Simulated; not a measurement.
# EuAgBi: which moments are parallel?

EuAgBi in the hexagonal space group P6₃/mmc. Collinear spins, LDA+U. Red arrows stand for moments up, blue ones for moments down; the arrows' direction in space is only a way to draw them. Other atoms are drawn small. Thin lines mark a cell that repeats in the calculation.

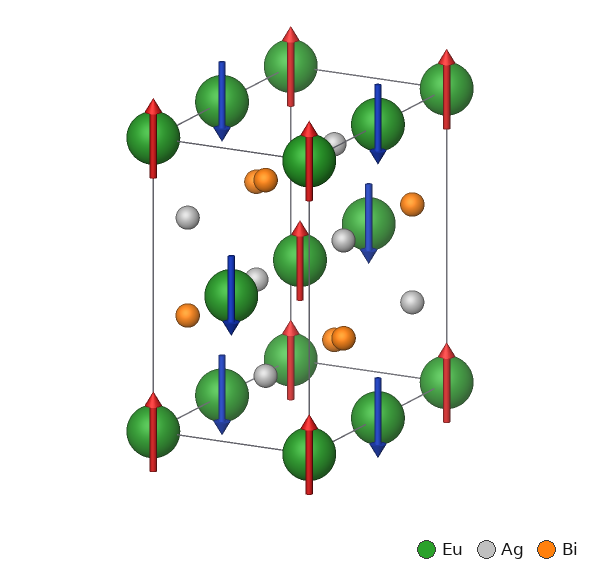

The Eu atoms carry 6.97 μB each, as the program attributes them to the atoms. Counted once each, as many moments point up as down, so the order is antiferromagnetic; the picture shows some atoms more than once. Seen from any one Eu atom, both Eu at 4.07 Å are antiparallel; of the 6 Eu at 4.88 Å, 2 are parallel and 4 antiparallel; of the 12 Eu at 6.35 Å, 8 are parallel and 4 antiparallel. One run doesn't tell whether another order has a lower energy.

Run time: 1.9 min on 4 threads of Arm Neoverse V1, shared host (SCF, LDA+U, spin-polarised, EuAgBi, 12 atoms, k-mesh 10×5×6, cutoff 420 eV).
